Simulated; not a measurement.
# CH8N2OSi: one molecule under many settings, part 2 of 2

Gaussian basis; the settings change from run to run. Earlier steps stand in the parts before.

## (8) wB97X-V/STO-3G

Set apart from the defaults: density fitting with def2-universal-jkfit.

in.yaml reads:

```yaml
crystal:
  periodic: [false, false, false]
  atoms:
    - {symbol: N, position_ang: [-2.245236, -0.222558, 1.272388]}
    - {symbol: C, position_ang: [-1.046023, -0.771268, 0.743334]}
    - {symbol: O, position_ang: [-0.241244, 0.199556, 0.083742]}
    - {symbol: Si, position_ang: [1.208098, -0.138024, -0.624158]}
    - {symbol: N, position_ang: [1.930294, 1.234797, -1.325264]}
    - {symbol: H, position_ang: [-2.041121, 0.505100, 1.945496]}
    - {symbol: H, position_ang: [-2.808975, 0.184738, 0.537182]}
    - {symbol: H, position_ang: [-1.307811, -1.566054, 0.034988]}
    - {symbol: H, position_ang: [-0.473735, -1.218221, 1.564753]}
    - {symbol: H, position_ang: [2.134707, -0.667427, 0.412919]}
    - {symbol: H, position_ang: [0.993176, -1.144403, -1.699023]}
    - {symbol: H, position_ang: [2.345952, 1.947449, -0.748449]}
    - {symbol: H, position_ang: [1.572417, 1.621514, -2.183007]}
basis:
  gaussian: {orbitals: STO-3G, fitting: {mean_field: def2-universal-jkfit}}
hamiltonian: {xc: {name: wB97X-V}}
output: {forces: true}
```

The run is started by

```
dft run in.yaml --threads 4 --pin off --events-out ev --progress --plain --max-ram 10444MiB
```

Standard output:

```text
Functional definition: wB97X-V
  name "wB97X-V"
  cite "Mardirossian & Head-Gordon, Phys. Chem. Chem. Phys. 16, 9904 (2014) doi:10.1039/C3CP54374A"
  cite "Becke, J. Chem. Phys. 107, 8554 (1997) doi:10.1063/1.475007"
  cite "Vydrov & Van Voorhis, J. Chem. Phys. 133, 244103 (2010) doi:10.1063/1.3521275"
  parameter omega = 0.3/bohr
  parameter cx = 0.167
  parameter cx1 = 0.603
  parameter cx2 = 1.194
  parameter css0 = 0.556
  parameter css1 = -0.257
  parameter cos0 = 1.219
  parameter cos1 = -1.850
  parameter b = 6.0
  parameter c = 0.01
  exchange = spin_sum(e_x_unif_sr(omega)*poly(b97_u_x, 1 - cx, cx1, cx2)) + cx*exact_x_sr(omega) + exact_x_lr(omega)
  correlation = spin_sum(e_c_pw_same_spin*poly(b97_u_same, css0, css1))
      + integral(e_c_pw_opposite_spin*poly(b97_u_opposite, cos0, cos1)) + vv10(b, c)
578 factors; integrals over basis functions are off by at most 7.5e-3 eV
578 factors; integrals over basis functions are off by at most 3.1e-7 eV
mean field evaluation 1: about -13894.5908 eV, gradient 2.9e1 eV
mean field evaluation 2: about -13896.5851 eV, gradient 1.6e1 eV
mean field evaluation 4: about -13897.2141 eV, gradient 5.6e-1 eV
mean field evaluation 8: about -13897.2189 eV, gradient 3.9e-3 eV
mean field -13897.21892992 eV, -510.7133758011 hartree, gradient 4.4e-5 eV, S^2 0.000000; 0 other end points of the search recorded, 0 dependent functions left out
the calculation of the forces begins
reference -13897.21892856 eV, -510.7133757512 hartree; 25, 25 occupied and 12, 12 virtual orbitals, 578 factors
Total energy: -13897.21892856 eV, -510.7133757512 hartree
Atom 0 at    -2.245236    -0.222558     1.272388 Å, force    -1.684441    -1.199024     1.190830 eV/Å
Atom 1 at    -1.046023    -0.771268     0.743334 Å, force     2.290683    -0.709410    -1.083692 eV/Å
Atom 2 at    -0.241244     0.199556     0.083742 Å, force    -0.986870     2.185766     0.032944 eV/Å
Atom 3 at     1.208098    -0.138024    -0.624158 Å, force     1.299809    -2.340439    -0.171261 eV/Å
Atom 4 at     1.930294     1.234797    -1.325264 Å, force    -0.052420    -1.057856     0.268975 eV/Å
Atom 5 at    -2.041121     0.505100     1.945496 Å, force     0.411061     1.318015     1.044329 eV/Å
Atom 6 at    -2.808975     0.184738     0.537182 Å, force    -0.856769     0.789118    -1.280705 eV/Å
Atom 7 at    -1.307811    -1.566054     0.034988 Å, force    -0.369653    -0.833272    -0.363662 eV/Å
Atom 8 at    -0.473735    -1.218221     1.564753 Å, force     0.239895    -0.578964     0.754871 eV/Å
Atom 9 at     2.134707    -0.667427     0.412919 Å, force    -0.538806     0.311804    -0.706193 eV/Å
Atom 10 at     0.993176    -1.144403    -1.699023 Å, force     0.206469     0.623821     0.674316 eV/Å
Atom 11 at     2.345952     1.947449    -0.748449 Å, force     0.490310     0.942970     0.690878 eV/Å
Atom 12 at     1.572417     1.621514    -2.183007 Å, force    -0.449268     0.547471    -1.051631 eV/Å
Dipole moment:     0.051232     0.267050    -0.088582 e Å
```

It took 2.3 s on 4 threads of Arm Neoverse V2, shared host.

Largest force 2.683 eV/Å, dipole 1.37 D.

## (9) r2SCAN/aug-pcseg-2

Options: rVV10 dispersion.

Edit in.yaml of step 8 so:

```diff
@@ -17,4 +17,3 @@
 basis:
-  gaussian: {orbitals: STO-3G, fitting: {mean_field: def2-universal-jkfit}}
-hamiltonian: {xc: {name: wB97X-V}}
-output: {forces: true}
+  gaussian: {orbitals: aug-pcseg-2}
+hamiltonian: {xc: {name: r2SCAN}, dispersion: rvv10}
```

Same command.

Standard output:

```text
Functional definition: r2SCAN+rVV10
  name "r2SCAN+rVV10"
  cite "Furness, Kaplan, Ning, Perdew & Sun, J. Phys. Chem. Lett. 11, 8208 (2020) doi:10.1021/acs.jpclett.0c02405"
  cite "Furness, Kaplan, Ning, Perdew & Sun, J. Phys. Chem. Lett. 11, 9248 (2020) doi:10.1021/acs.jpclett.0c03077"
  cite "Vydrov & Van Voorhis, J. Chem. Phys. 133, 244103 (2010) doi:10.1063/1.3521275"
  cite "Sabatini, Gorni & de Gironcoli, Phys. Rev. B 87, 041108(R) (2013) doi:10.1103/PhysRevB.87.041108"
  cite "Ning et al., Phys. Rev. B 106, 075422 (2022) doi:10.1103/PhysRevB.106.075422"
  parent "r2scan"
  parameter k0 = 0.174
  parameter k1 = 0.065
  parameter a1 = 4.9479
  exchange = r2scan_x(k0 = k0, k1 = k1, a1 = a1)
  correlation = r2scan_c + rvv10(11.95, 0.0093)
1593 factors; their error is unknown
mean field evaluation 1: about -14053.3475 eV, gradient 9.7e1 eV
mean field evaluation 2: about -14009.1859 eV, gradient 1.6e2 eV
mean field evaluation 4: about -14070.3930 eV, gradient 1.6e1 eV
mean field evaluation 8: about -14070.8618 eV, gradient 3.3e-1 eV
mean field evaluation 16: about -14070.8035 eV, gradient 6.4e-4 eV
mean field -14070.80353405 eV, -517.0924923432 hartree, gradient 4.1e-5 eV, S^2 0.000000; 0 other end points of the search recorded, 0 dependent functions left out
reference -14070.80356042 eV, -517.0924933123 hartree; 25, 25 occupied and 393, 393 virtual orbitals, 1593 factors
Total energy: -14070.80356042 eV, -517.0924933123 hartree
```

It took 13 s on 4 threads of Arm Neoverse V2, shared host; peak memory 0.86 GiB.

## (10) HSE06/def2-TZVPD

Options: charge +1, multiplicity 2, density fitting with def2-universal-jkfit, D3(BJ) dispersion, relativity set to none.

Edit in.yaml of step 9 so:

```diff
@@ -17,3 +17,5 @@
 basis:
-  gaussian: {orbitals: aug-pcseg-2}
-hamiltonian: {xc: {name: r2SCAN}, dispersion: rvv10}
+  gaussian: {orbitals: def2-TZVPD, fitting: {mean_field: def2-universal-jkfit}}
+total_charge: 1
+magnetization: {spin_polarized: true, initial_magnetization: 1}
+hamiltonian: {xc: {name: HSE06}, dispersion: d3bj, pseudopotentials: {relativity: none}}
```

Same command.

Standard output:

```text
Functional definition: HSE06
  name "HSE06"
  cite "Heyd, Scuseria & Ernzerhof, J. Chem. Phys. 118, 8207 (2003) doi:10.1063/1.1564060"
  cite "Krukau, Vydrov, Izmaylov & Scuseria, J. Chem. Phys. 125, 224106 (2006) doi:10.1063/1.2404663"
  cite "Heyd & Scuseria, J. Chem. Phys. 120, 7274 (2004) doi:10.1063/1.1668634"
  cite "Ernzerhof & Perdew, J. Chem. Phys. 109, 3313 (1998) doi:10.1063/1.476928"
  cite "Perdew, Burke & Ernzerhof, Phys. Rev. Lett. 77, 3865 (1996) doi:10.1103/PhysRevLett.77.3865"
  parent pbe
  parameter a = 0.25
  parameter omega = 0.11/bohr
  # The whole range is PBE's own exchange, as in plane waves. The composition of these papers is wPBEh.
  exchange = pbe_x - a*pbe_x_sr(omega) + a*exact_x_sr(omega)
  correlation = pbe_c
578 factors; integrals over basis functions are off by at most 8.7e-1 eV
578 factors; integrals over basis functions are off by at most 1.9e-7 eV
mean field evaluation 1: about -14030.7522 eV, gradient 8.0e1 eV
mean field evaluation 2: about -13916.1433 eV, gradient 1.6e2 eV
mean field evaluation 4: about -14048.5094 eV, gradient 4.1e1 eV
mean field evaluation 8: about -14056.6437 eV, gradient 6.1e-1 eV
mean field evaluation 16: about -14056.6486 eV, gradient 1.4e-3 eV
mean field evaluation 32: about -14056.6170 eV, gradient 1.7e0 eV
mean field -14056.64864571 eV, -516.5723097912 hartree, gradient 1.5e-5 eV, S^2 0.760985; 3 other end points of the search recorded, 0 dependent functions left out
reference -14056.64869923 eV, -516.5723117580 hartree; 25, 24 occupied and 241, 242 virtual orbitals, 578 factors
Total energy: -14056.80541689 eV, -516.5780710257 hartree
```

Wall time 12 s (4 threads of Arm Neoverse V2, shared host); peak memory 0.87 GiB.

⟨S²⟩ 0.761.

## (11) The runs in one table

```tsv
level	charge	multiplicity	geometry	functions	energy (eV)	time
B97M-V/6-31G*	0	1	relaxed, point charge	95	-14069.567	3.7 s
CAM-B3LYP/def2-mTZVP	-1	2	relaxed	127	-14071.417	9 s
rPW86-PBE/def2-SVPD	0	1	shaken	171	-14084.953	15 s
revPBE0/6-31++G**	0	1	relaxed	147	-14069.289	1.3 s
revPBE/def2-TZVPP	0	1	relaxed	278	-14073.035	16 s
B2PLYP/def2-mTZVPP	0	3	shaken	158	-14036.956	42 s
wB97X-V/STO-3G	0	1	relaxed	37	-13897.219	2.3 s
r2SCAN/aug-pcseg-2	0	1	relaxed	418	-14070.804	13 s
HSE06/def2-TZVPD	1	2	relaxed	266	-14056.805	12 s
```

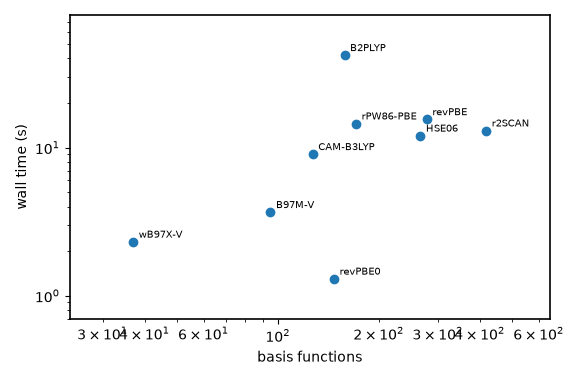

Wall time against the number of basis functions (shared host).

## (12) Results

What follows sums up all 2 parts.

```
                                         quantity                     value
                                             runs                         9
                                         quickest  revPBE0/6-31++G**, 1.3 s
                                          slowest  B2PLYP/def2-mTZVPP, 42 s
spread of total energies, same state and geometry                  175.8 eV
```

What this shows: Run time spans a factor of 32, from revPBE0/6-31++G** to B2PLYP/def2-mTZVPP. The jobs differ in tasks and options as well as level. Total energies at one charge and spin differ by 176 eV between levels, so only differences within one level mean anything. At the PBE0-D4/def2-TZVP geometry and in the same state, the sound runs without point charges leave forces up to 2.68 eV/Å (wB97X-V/STO-3G), against 13.2 eV/Å where the atoms were moved.
